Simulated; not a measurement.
**Hf_Zn (+2) in a 72-atom cell of ZnO (P6_3mc)**

One charge state (+2) of a substitutional impurity in ZnO (P6_3mc), run in a cell of 72 host atoms with 1 Zn taken out and 1 Hf put in.

Method: plane-wave PAW DFT, r2SCAN; relaxation and single points of a defect supercell at fixed charge in a uniform background.

### Step 1. Set-up

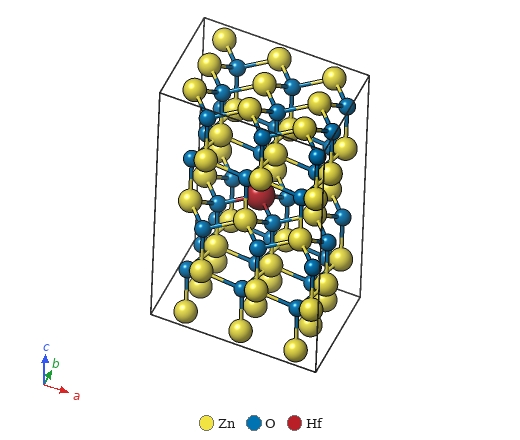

The cell as given, slightly off an axis (zinc yellow, oxygen blue, hafnium red). Some periodic images of atoms are drawn too.

The cell holds 72 atoms: 35 Zn, 36 O and 1 Hf. Cell: a = 9.705 Å, b = 9.705 Å, c = 10.424 Å, α = 90.0°, β = 90.0°, γ = 120.0°. It derives from ZnO (space group P6_3mc). Nearest the centre at fractional (0.444, 0.556, 0.500): Hf38 at 0.00 Å, O11 at 1.97 Å, O43 at 1.97 Å, O35 at 1.97 Å, O40 at 1.98 Å, Zn9 at 3.21 Å, Zn41 at 3.21 Å, Zn13 at 3.21 Å. The cell carries charge +2.

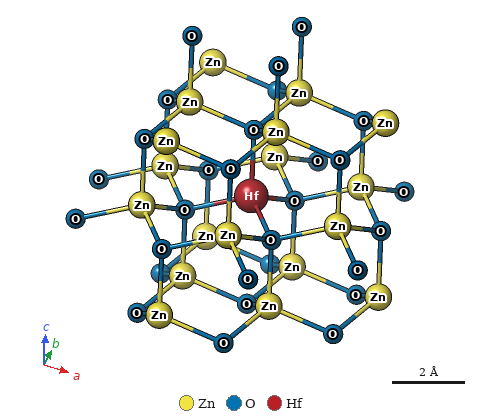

The atoms within 5 Å of the centre.

Structure file:

```xyz
72
Lattice="9.7047 0.0000 0.0000 -4.8523 8.4045 0.0000 0.0000 0.0000 10.4244" Properties=species:S:1:pos:R:3 pbc="T T T"
Zn    1.6174    0.9338    2.6083
Zn    0.0000    1.8677    0.0022
O     1.6174    0.9338    4.5862
O     0.0000    1.8677    1.9801
Zn    1.6174    0.9338    7.8205
Zn    0.0000    1.8677    5.2144
O     1.6174    0.9338    9.7984
O     0.0000    1.8677    7.1923
Zn    0.0000    3.7353    2.6083
Zn   -1.6174    4.6692    0.0022
O     0.0000    3.7353    4.5862
O    -1.6174    4.6692    1.9801
Zn    0.0000    3.7353    7.8205
Zn   -1.6174    4.6692    5.2144
O     0.0000    3.7353    9.7984
O    -1.6174    4.6692    7.1923
Zn   -1.6174    6.5368    2.6083
Zn   -3.2349    7.4707    0.0022
O    -1.6174    6.5368    4.5862
O    -3.2349    7.4707    1.9801
Zn   -1.6174    6.5368    7.8205
Zn   -3.2349    7.4707    5.2144
O    -1.6174    6.5368    9.7984
O    -3.2349    7.4707    7.1923
Zn    4.8523    0.9338    2.6083
Zn    3.2349    1.8677    0.0022
O     4.8523    0.9338    4.5862
O     3.2349    1.8677    1.9801
Zn    4.8523    0.9338    7.8205
Zn    3.2349    1.8677    5.2144
O     4.8523    0.9338    9.7984
O     3.2349    1.8677    7.1923
Zn    3.2349    3.7353    2.6083
Zn    1.6174    4.6692    0.0022
O     3.2349    3.7353    4.5862
O     1.6174    4.6692    1.9801
Zn    3.2349    3.7353    7.8205
Hf    1.6174    4.6692    5.2144
O     3.2349    3.7353    9.7984
O     1.6174    4.6692    7.1923
Zn    1.6174    6.5368    2.6083
Zn    0.0000    7.4707    0.0022
O     1.6174    6.5368    4.5862
O     0.0000    7.4707    1.9801
Zn    1.6174    6.5368    7.8205
Zn    0.0000    7.4707    5.2144
O     1.6174    6.5368    9.7984
O     0.0000    7.4707    7.1923
Zn    8.0872    0.9338    2.6083
Zn    6.4698    1.8677    0.0022
O     8.0872    0.9338    4.5862
O     6.4698    1.8677    1.9801
Zn    8.0872    0.9338    7.8205
Zn    6.4698    1.8677    5.2144
O     8.0872    0.9338    9.7984
O     6.4698    1.8677    7.1923
Zn    6.4698    3.7353    2.6083
Zn    4.8523    4.6692    0.0022
O     6.4698    3.7353    4.5862
O     4.8523    4.6692    1.9801
Zn    6.4698    3.7353    7.8205
Zn    4.8523    4.6692    5.2144
O     6.4698    3.7353    9.7984
O     4.8523    4.6692    7.1923
Zn    4.8523    6.5368    2.6083
Zn    3.2349    7.4707    0.0022
O     4.8523    6.5368    4.5862
O     3.2349    7.4707    1.9801
Zn    4.8523    6.5368    7.8205
Zn    3.2349    7.4707    5.2144
O     4.8523    6.5368    9.7984
O     3.2349    7.4707    7.1923
```

Screening for the image-charge correction: ε∞ = (5.30, 5.30, 5.34), ε0 = (10.07, 10.07, 10.93), from a response run on this crystal (DFPT, PBEsol) at that run's own cell.

The cell's shortest repeat is 9.7 Å.

### Step 2. Geometry, r2SCAN

Each atom starts 0.05 Å or so off its site in a random direction: a symmetric start keeps its symmetry, and would miss off-centre moves and Jahn–Teller distortions. Forces are taken at one point at (¼, ¼, ¼). The cell holds 2 electrons fewer than the neutral one, with a uniform background that keeps it neutral on the whole.

File qp2.relax/input.yaml:

```yaml
crystal:
  lattice:
    - [3.23489549, 0.0, 0.0]
    - [-1.61744775, 2.80150168, 0.0]
    - [0.0, 0.0, 5.2122085]
  atoms:
    - { symbol: Zn, position: [0.66666667, 0.33333333, 0.50041752] }
    - { symbol: Zn, position: [0.33333333, 0.66666667, 0.00041752] }
    - { symbol: O, position: [0.66666667, 0.33333333, 0.87989248] }
    - { symbol: O, position: [0.33333333, 0.66666667, 0.37989248] }
  supercell: [3, 3, 2]
  defects: [{ substitution: { at: 37, symbol: Hf } }]
total_charge: 2
basis:
  ecutwfc: 500
  xc_grid: 2
hamiltonian:
  xc: r2scan
  pseudopotentials: { kind: paw, paw: { folder: soft_1 } }
kpoints:
  mp_grid: { grid: [1, 1, 1], shift: [0.25, 0.25, 0.25] }
scf:
  occupations: { method: fixed }
  max_iter: 60
output:
  forces: true
  charged_corrections: { epsilon: [5.3, 5.3, 5.34], static_epsilon: [10.07, 10.07, 10.93] }
relax:
  f_tol: 0.02
  max_steps: 80
  random_displacement: { amplitude: 0.05, seed: 8321 }
checkpoint:
  write: "../qp2.relax.run"
  compress: false
  write_wavefunctions: true
  write_every: 100000
```

The run is started by

```console
$ dft run input.yaml --threads 4 --pin off --max-ram 15073MiB --backend cpu --events-out ev --progress --plain --runs-dir out
```

Numbers of over 12 decimals in the logs are rounded to 6 here.

Log:

```text
[... repeated set-up lines and file paths are left out, and long positions are rounded to six places ...]
Engine: dft, aarch64-unknown-linux-gnu
Pseudopotentials: kind: paw
Pseudopotential: Zn, paw, valence charge 12, recommended cutoff 500 eV (meta_gga), soft_1/Zn.paw
Pseudopotential: O, paw, valence charge 6, recommended cutoff 500 eV (meta_gga), soft_1/O.paw
Pseudopotential: Hf, paw, valence charge 26, recommended cutoff 500 eV (meta_gga), soft_1/Hf.paw
Functional definition: r2SCAN
  parameter k0 = 0.174
  parameter k1 = 0.065
  parameter a1 = 4.9479
  exchange = r2scan_x(k0 = k0, k1 = k1, a1 = a1)
  correlation = r2scan_c
Crystal: 72 atoms, lattice volume = 850.248 Å³
Basis set: ecut = 500 eV, 21561 PW (Γ), exchange–correlation on 144×144×160 points (8 copies of the dense FFT grid, shifted against one another)
Bands: 402, of which v1, the nominal top of the filled ones, is band 330 counted from 1 (329 counted from 0)
Symmetry: 1 space group operations
k-points: 1
Non-local potential: Zn, projectors of the file, l = 0: 2, l = 1: 2, l = 2: 3, l = 3: 1
Non-local potential: O, projectors of the file, l = 0: 2, l = 1: 2, l = 2: 1
Non-local potential: Hf, projectors of the file, l = 0: 3, l = 1: 2, l = 2: 2, l = 3: 3
PAW form: soft (Blöchl's): semilocal exchange-correlation on the pseudo side does not see the compensation charge
PAW frozen core: Zn, regenerated for the run's functional (the file was generated under x = pbe(κ = 0.804, μ = 0.219515), c = pbe(β = 0.066725))
PAW frozen core: O, regenerated for the run's functional (the file was generated under x = pbe(κ = 0.804, μ = 0.219515), c = pbe(β = 0.066725))
PAW frozen core: Hf, regenerated for the run's functional (the file was generated under x = pbe(κ = 0.804, μ = 0.219515), c = pbe(β = 0.066725))
PAW one-centre angular grid: Zn, 590 points (default); XC on 160 Gauss nodes
PAW one-centre angular grid: O, 302 points (default); XC on 160 Gauss nodes
PAW one-centre angular grid: Hf, 974 points (default); XC on 224 Gauss nodes
Initial density: superposition of atomic densities (chi_scale 0.1, normalization cell, long waves kept (reshape's long-wave potential 0.40 eV rms))
Initial wavefunctions: pseudopotential atomic-orbital guess
Functional: x = r2scan, c = r2scan; τ floored in thin density (d = 2e-4 eV/Å³)
SCF iter   1: F=—  HF=-152672.819807 eV  |F-HF|=—  |Δ(HF+E_count)|=         —  Δρ=1.36e-1  dr2=9.81e1  dr2_τ=2.17e0  ethr=3.10e-3  ⟨swp⟩=4.0  Hψ=1444  notcnv=0  defer=70
preconditioner: auto → Resta (q_TF=auto, 2.616 Å⁻¹)  ε∞=5.9  [insulator: Δε(μ)=0.748 eV  Ē_g=14.752 eV  n_scr=242 (ndim 8)  ℏωp=32.5 eV  f_vac=0.000  ε∞_Penn≈5.9]
SCF iter   2: F=—  HF=-152647.127241 eV  |F-HF|=—  |Δ(HF+E_count)|=    2.57e1  Δρ=3.49e-2  dr2=9.82e0  dr2_τ=8.49e-1  ethr=3.10e-3  ⟨swp⟩=3.0  Hψ=782  notcnv=0  defer=69
SCF iter   3: F=—  HF=-152645.506371 eV  |F-HF|=—  |Δ(HF+E_count)|=    1.62e0  Δρ=2.36e-2  dr2=4.11e0  dr2_τ=1.23e-1  ethr=1.49e-3  ⟨swp⟩=2.0  Hψ=773  notcnv=0  defer=65
SCF iter   4: F=—  HF=-152645.358574 eV  |F-HF|=—  |Δ(HF+E_count)|=   1.48e-1  Δρ=8.47e-3  dr2=3.41e-1  dr2_τ=2.19e-2  ethr=6.23e-4  ⟨swp⟩=3.0  Hψ=680  notcnv=0  defer=70
SCF iter   5: F=—  HF=-152645.676204 eV  |F-HF|=—  |Δ(HF+E_count)|=   3.18e-1  Δρ=5.00e-3  dr2=1.32e-1  dr2_τ=5.39e-3  ethr=5.17e-5  ⟨swp⟩=3.0  Hψ=779  notcnv=0  defer=70
SCF iter   6: F=—  HF=-152645.614648 eV  |F-HF|=—  |Δ(HF+E_count)|=   6.16e-2  Δρ=1.56e-3  dr2=1.34e-2  dr2_τ=2.35e-3  ethr=2.00e-5  ⟨swp⟩=3.0  Hψ=960  notcnv=0  defer=70
SCF iter   7: F=—  HF=-152645.615690 eV  |F-HF|=—  |Δ(HF+E_count)|=   1.04e-3  Δρ=5.93e-4  dr2=1.76e-3  dr2_τ=2.04e-4  ethr=2.02e-6  ⟨swp⟩=2.0  Hψ=668  notcnv=0  defer=70
SCF iter   8: F=—  HF=-152645.618015 eV  |F-HF|=—  |Δ(HF+E_count)|=   2.33e-3  Δρ=3.80e-4  dr2=8.98e-4  dr2_τ=5.24e-5  ethr=2.66e-7  ⟨swp⟩=2.0  Hψ=734  notcnv=0  defer=70
SCF iter   9: F=—  HF=-152645.618071 eV  |F-HF|=—  |Δ(HF+E_count)|=   5.61e-5  Δρ=7.96e-5  dr2=3.27e-5  dr2_τ=2.18e-6  ethr=1.36e-7  ⟨swp⟩=2.0  Hψ=651  notcnv=0  defer=70
SCF iter  10: F=—  HF=-152645.618078 eV  |F-HF|=—  |Δ(HF+E_count)|=   6.21e-6  Δρ=5.14e-5  dr2=1.40e-5  dr2_τ=9.14e-7  ethr=1.52e-9  ⟨swp⟩=4.0  Hψ=1396  notcnv=0
SCF iter  11: F=-152645.618072 eV  HF=-152645.618073 eV  |F-HF|=1.39e-6  |Δ(HF+E_count)|=   4.25e-6  Δρ=1.54e-5  dr2=1.24e-6  dr2_τ=8.74e-8  ethr=1.52e-9  ⟨swp⟩=4.0  Hψ=1348  notcnv=0
SCF 1 converged in 11 iterations: F = -152645.618072 eV  dr2 = 1.24e-6
  greatest PAW one-centre occupation: 0.999 electrons in one spin orbital (limit 2), on the Hf atom at site 37 (counted from 0), in its partial waves of l = 3
relax step   1: F+E_penalty+E_count = -152645.61807197 eV  Δ(F+E_penalty+E_count) = +0.000e0 eV  max|allowed force component| = 2.178e0 eV/Å  Δτ_max = 0.0000 Å  (11 SCF iters, dr2 threshold 1.00e-5 eV, accepted)
[... the SCF cycles and remarks between the steps are left out from here to the last step ...]
relax step   2: F+E_penalty+E_count = -152646.94728979 eV  Δ(F+E_penalty+E_count) = -1.329e0 eV  max|allowed force component| = 1.195e0 eV/Å  Δτ_max = 0.0796 Å  (6 SCF iters, dr2 threshold 1.00e-4 eV, accepted)
relax step   3: F+E_penalty+E_count = -152647.73450280 eV  Δ(F+E_penalty+E_count) = -7.872e-1 eV  max|allowed force component| = 2.183e-1 eV/Å  Δτ_max = 0.0851 Å  (7 SCF iters, dr2 threshold 8.93e-5 eV, accepted)
relax step   4: F+E_penalty+E_count = -152647.76637207 eV  Δ(F+E_penalty+E_count) = -3.187e-2 eV  max|allowed force component| = 4.986e-2 eV/Å  Δτ_max = 0.0230 Å  (7 SCF iters, dr2 threshold 2.98e-6 eV, accepted)
relax step   5: F+E_penalty+E_count = -152647.76738918 eV  Δ(F+E_penalty+E_count) = -1.017e-3 eV  max|allowed force component| = 2.441e-2 eV/Å  Δτ_max = 0.0125 Å  (8 SCF iters, accepted)
relax step   6: F+E_penalty+E_count = -152647.76692982 eV  Δ(F+E_penalty+E_count) = +4.594e-4 eV  max|allowed force component| = 4.843e-2 eV/Å  Δτ_max = 0.0087 Å  (8 SCF iters, rejected (line search))
SCF iter   1: F=—  HF=-152647.765665 eV  |F-HF|=—  |Δ(HF+E_count)|=         —  Δρ=6.19e-4  dr2=1.79e-3  dr2_τ=6.51e-3  ethr=3.08e-6  ⟨swp⟩=5.0  Hψ=915  notcnv=0  defer=70
SCF iter   2: F=—  HF=-152647.766847 eV  |F-HF|=—  |Δ(HF+E_count)|=   1.18e-3  Δρ=3.04e-4  dr2=3.49e-4  dr2_τ=1.66e-5  ethr=2.71e-7  ⟨swp⟩=2.0  Hψ=772  notcnv=0  defer=70
SCF iter   3: F=—  HF=-152647.766830 eV  |F-HF|=—  |Δ(HF+E_count)|=   1.74e-5  Δρ=9.19e-5  dr2=4.15e-5  dr2_τ=4.95e-6  ethr=5.28e-8  ⟨swp⟩=2.0  Hψ=635  notcnv=0  defer=68
SCF iter   4: F=—  HF=-152647.767536 eV  |F-HF|=—  |Δ(HF+E_count)|=   7.06e-4  Δρ=3.75e-5  dr2=7.04e-6  dr2_τ=8.28e-7  ethr=6.29e-9  ⟨swp⟩=2.0  Hψ=664  notcnv=0  defer=68
SCF iter   5: F=—  HF=-152647.767536 eV  |F-HF|=—  |Δ(HF+E_count)|=   8.57e-8  Δρ=1.07e-5  dr2=1.02e-6  dr2_τ=5.44e-8  ethr=1.07e-9  ⟨swp⟩=2.0  Hψ=664  notcnv=0  defer=68
SCF iter   6: F=—  HF=-152647.767536 eV  |F-HF|=—  |Δ(HF+E_count)|=   1.62e-7  Δρ=5.16e-6  dr2=3.63e-7  dr2_τ=8.77e-9  ethr=1.54e-10  ⟨swp⟩=2.0  Hψ=640  notcnv=0  defer=68
SCF iter   7: F=—  HF=-152647.767536 eV  |F-HF|=—  |Δ(HF+E_count)|=   3.47e-8  Δρ=2.73e-6  dr2=1.05e-7  dr2_τ=3.47e-9  ethr=5.50e-11  ⟨swp⟩=2.0  Hψ=658  notcnv=0  defer=68
SCF iter   8: F=-152647.767536 eV  HF=-152647.767536 eV  |F-HF|=1.39e-8  |Δ(HF+E_count)|=   1.15e-8  Δρ=1.70e-6  dr2=2.08e-8  dr2_τ=1.86e-9  ethr=1.52e-11  ⟨swp⟩=4.0  Hψ=1129  notcnv=0
SCF 7 converged in 8 iterations: F = -152647.767536 eV  dr2 = 2.08e-8
relax step   7: F+E_penalty+E_count = -152647.76753559 eV  Δ(F+E_penalty+E_count) = -1.464e-4 eV  max|allowed force component| = 7.513e-3 eV/Å  Δτ_max = 0.0043 Å  (8 SCF iters, accepted)
NSCF: frozen V_eff on 1 k-points
the band table was solved once a step of the walk had ended and its energy, with any forces and stress, was formed, with the checks that follow a solve (1528 applications of the Hamiltonian). They found nothing against the state; [...]
iter 1 solved again at ethr=3.18e-12 eV; its pass at ethr=3.10e-3 eV (dr2=2.10e-8 eV) is discarded
SCF iter   1: F=—  HF=-152647.767536 eV  |F-HF|=—  |Δ(HF+E_count)|=         —  Δρ=1.70e-6  dr2=2.08e-8  dr2_τ=1.87e-9  ethr=3.18e-12  ⟨swp⟩=2.0  Hψ=1419  notcnv=0
SCF iter   2: F=-152647.767536 eV  HF=-152647.767536 eV  |F-HF|=1.31e-9  |Δ(HF+E_count)|=   3.29e-9  Δρ=5.09e-7  dr2=3.66e-9  dr2_τ=3.91e-10  ethr=3.15e-12  ⟨swp⟩=3.0  Hψ=1066  notcnv=0
SCF 8 converged in 2 iterations: F = -152647.767536 eV  dr2 = 3.66e-9
NSCF: frozen V_eff on 1 k-points
the band table was solved once a step of the walk had ended and its energy, with any forces and stress, was formed, with the checks that follow a solve (1132 applications of the Hamiltonian). They found nothing against the state; [...]
SCF converged after 2 iterations
Free energy (F): -152647.767536 eV
Harris-Foulkes:  -152647.767536 eV  (|F-HF|=1.31e-9)
Internal energy: -152647.767536 eV  (E = F + TS)
E sigma→0 (E₀):  -152647.767536 eV
Fermi energy:    7.090528 eV
--- Per-component energies (eV) ---
  E_band       = 726.940911
  E_kinetic    = 11581.725999
  E_local      = -85638.761975  (includes V_loc(G=0)·N_el)
  E_nonlocal   = 31026.323481
  E_hartree    = 33098.976998
  E_xc         = -5212.495484
  E_vxc        = -5694.389674  (∫ρ·V_xc dr)
  E_paw        = -80801.304331  (= ΣΔE_a)
  E_vpaw       = -17079.179664  (= ΣTr[D̂ρ^β])
  E_aug_tail   = 0.011741  (compensation charges beyond the density's cutoff)
  E_vtau       = 333.256832  (kinetic-family band-sum trace: ∫τ·v_τ [+ j·A + Jᵃ·Aᵃ] dr)
  E_ewald      = -56695.024048
  E_core_change = -7.219917  (= ΣΔE_core)
  E_smearing   = -0.000000  (= −TS)
  E_closure    = 0.000000  (closes the sum)
  E_deformation_potential = 29.047433  (in the stress; not in F)
  Σ components = -152647.767536   (vs F -152647.767536, Δ=0.00e0)
--- Forces (eV/Å), atoms counted from 1 ---
  atom   1  Zn     0.00240929    -0.00021874     0.00044650
  atom   2  Zn    -0.00105564     0.00048114     0.00024893
  [... 6 atoms left out ...]
  atom   9  Zn    -0.00004630    -0.00070486    -0.00015138
  [... 1 atom left out ...]
  atom  11  O     -0.00300035     0.00339875    -0.00207741
  [... 1 atom left out ...]
  atom  13  Zn     0.00159446    -0.00031818    -0.00083903
  [... 19 atoms left out ...]
  atom  33  Zn     0.00141492    -0.00094179     0.00060308
  [... 1 atom left out ...]
  atom  35  O      0.00206367    -0.00434734    -0.00127400
  [... 2 atoms left out ...]
  atom  38  Hf     0.00476681    -0.00091545    -0.00171511
  [... 1 atom left out ...]
  atom  40  O     -0.00135136     0.00098574     0.00019601
  atom  41  Zn    -0.00000028     0.00015723     0.00082449
  [... 1 atom left out ...]
  atom  43  O     -0.00750894     0.00146669    -0.00188291
  [... 1 atom left out ...]
  atom  45  Zn     0.00115815    -0.00070496    -0.00022310
  [... 27 atoms left out ...]
  max |Σ_I F_I| component: 1.61e-2 eV/Å
--- Charged-cell corrections in eV (Makov–Payne, q = +2.000 e, ε = [10.070, 10.070, 10.930]) ---
  F (periodic)     = -152647.767536  (uncorrected; the corrections below are reported, never added to it)
  E_corr1          = +0.837245  (monopole, q²α_M/2ε̄L, of the cell on which ε is isotropic)
  F Makov-Payne    = -152646.930291  (F + E_corr1; no measured alignment; for a localised charge, not one spread in a band: unchecked)
  no potential alignment in this run, which stands beside a crystal: run the host's input off dft write-host-input, and read the two finished runs by dft place-levels (neither reads a slab, a wire or a sheet, whose cell leaves a vacuum)
--- Band table (eV) ---
  k-point 0: bands = ["-55.8343", "-24.1016", "-24.0987", "-24.0761", [... 394 left out ...] "17.4166", "17.6821", "17.7890", "17.9130"]
--- Relaxed structure (7 steps of the walk, 6 accepted, 0 SCFs on fresh bases) ---
  F+E_penalty+E_count = -152647.76753559 eV   max|allowed force component| = 7.513e-3 eV/Å
  atoms:
    - { symbol: Zn, position: [0.221385, 0.109079, 0.249205] }
    - { symbol: Zn, position: [0.109502, 0.219284, -2.1701687383385754e-5] }
    [... 6 atoms left out ...]
    - { symbol: Zn, position: [0.214976, 0.440306, 0.240449] }
    [... 1 atom left out ...]
    - { symbol: O, position: [0.221025, 0.443956, 0.440435] }
    [... 1 atom left out ...]
    - { symbol: Zn, position: [0.213987, 0.439736, 0.758292] }
    [... 19 atoms left out ...]
    - { symbol: Zn, position: [0.559206, 0.440094, 0.240267] }
    [... 1 atom left out ...]
    - { symbol: O, position: [0.556191, 0.443275, 0.440367] }
    [... 2 atoms left out ...]
    - { symbol: Hf, position: [0.444457, 0.554973, 0.496413] }
    [... 1 atom left out ...]
    - { symbol: O, position: [0.444392, 0.554990, 0.685699] }
    - { symbol: Zn, position: [0.558977, 0.784292, 0.240442] }
    [... 1 atom left out ...]
    - { symbol: O, position: [0.555476, 0.778410, 0.440448] }
    [... 1 atom left out ...]
    - { symbol: Zn, position: [0.559623, 0.785343, 0.758327] }
    [... 27 atoms left out ...]
```

Wall time 3.7 min (4 threads of Arm Neoverse V2, shared host); peak memory 2.9 GiB; 14 min of CPU time.

Relaxation path:

| step | energy less that of the first step (eV) | largest force component (eV/Å) |
| --- | --- | --- |
| 1 | 0.0000 | 2.1777 |
| 2 | -1.3292 | 1.1951 |
| 3 | -2.1164 | 0.2183 |
| 4 | -2.1483 | 0.0499 |
| 5 | -2.1493 | 0.0244 |
| 6 | -2.1489 | 0.0484 |
| 7 | -2.1495 | 0.0075 |

Relaxation step 6 was tried and not accepted.

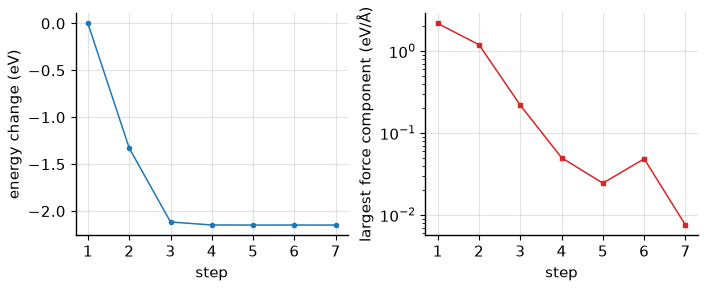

Energy and largest force along the relaxation.

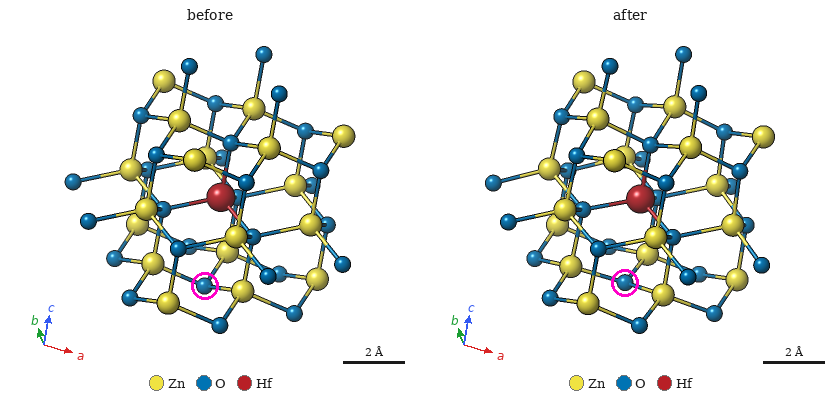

Before and after: the atoms that start within 5 Å of the centre. O36, which moves most, is ringed if it is among them.

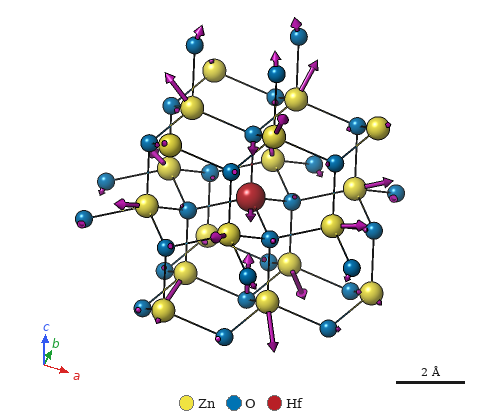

Displacements in the relaxation from the typed sites near the centre, exaggerated, the mean shift taken out; the longest in the cell stands for 0.13 Å.

The atoms that moved most (Å, from the sites as typed, ahead of the random displacement, the mean shift of all atoms taken out):

| atom | dx | dy | dz | length |
| --- | --- | --- | --- | --- |
| O36 | 0.003 | -0.002 | 0.129 | 0.129 |
| Zn33 | 0.057 | -0.033 | -0.106 | 0.124 |
| Zn9 | -0.050 | -0.031 | -0.104 | 0.120 |
| Zn41 | 0.002 | 0.058 | -0.104 | 0.119 |
| Zn37 | 0.064 | -0.037 | 0.083 | 0.111 |
| Zn45 | 0.003 | 0.067 | 0.082 | 0.106 |
| Zn13 | -0.057 | -0.036 | 0.082 | 0.106 |
| Zn46 | -0.063 | 0.060 | 0.019 | 0.089 |

The largest force component ends at 0.0075 eV/Å, within the tolerance of 0.02 eV/Å. The energy fell by 2.15 eV, counted from the randomly displaced start.

Neighbours of Hf38 at the end:

| atom | distance (Å) |
| --- | --- |
| O11 | 1.966 |
| O43 | 1.966 |
| O35 | 1.967 |
| O40 | 1.973 |
| O36 | 3.064 |
| Zn41 | 3.292 |
| Zn9 | 3.292 |
| Zn33 | 3.295 |
| Zn62 | 3.315 |
| Zn30 | 3.315 |
| Zn6 | 3.319 |
| Zn70 | 3.320 |
| Zn46 | 3.322 |
| Zn14 | 3.322 |
| Zn45 | 3.347 |
| Zn13 | 3.347 |

[end of part 1 of 2]

[Logs are printed without paths, hosts, clocks, repeated set-up lines and the standing remarks that a program may print on its own settings, such as how far it seeks lower states.]

[Hosts, paths, dates, database ids (printed as entryN), source tags and the programs' standing remarks are cut or masked in the printed files.]

[A defect's name tells the site on which it was built; relaxed atoms can leave that site.]

[For some hosts the program warned that the k-mesh of the response run may be too coarse for force constants and the static dielectric constant; such warnings are not shown here.]
